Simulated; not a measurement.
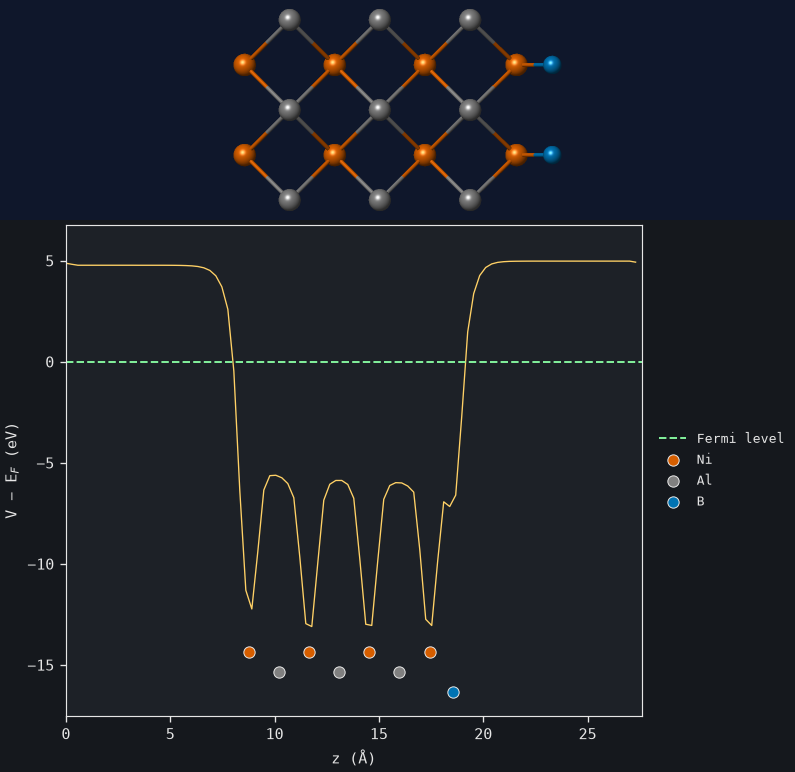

Plane-averaged electrostatic potential energy of an electron across the slab; circles at the bottom mark the heights of the atoms (positions after relaxation). The structure is drawn too.

Structure: a (100) slab cut from AlNi (Pm-3m), of composition Al3Ni4B (not the bulk's), ended by Ni planes, 8 atoms in the cell; a = 2.86 Å, b = 2.86 Å, c = 27.59 Å, α = 90.00°, β = 90.00°, γ = 90.00°.

Level of theory: DFT PBEsol, scalar-relativistic, plane waves, PAW, no spin polarisation, 10×10×1 k mesh, 420 eV cutoff, Gaussian smearing of 0.1 eV.

Question: What is the work function?

Answer: The work function is 4.98 eV at the right face and 4.77 eV at the left.

Question: Do the two faces differ, and what does that say about the slab's dipole?

Answer: The vacuum levels differ by 0.20 eV, so the slab carries a dipole along its normal.

Question: How thick are slab and vacuum?

Answer: The outermost atoms are 9.8 Å apart, which leaves 17.8 Å of vacuum in a cell 27.6 Å high.

The run has no spin polarisation, so a magnetic state may lie lower.

Time and hardware: the PBEsol relaxation behind this (8 atoms in its input) needed 3.4 min on 2 threads of AMD EPYC 7R43 (Zen 3), with a peak memory of 0.7 GiB. Command: `dft run input.yaml --threads 2 --pin off --max-ram 5120MiB --backend cpu --events-out ev --progress --plain --runs-dir out`. The host was shared, and the program was a development build.
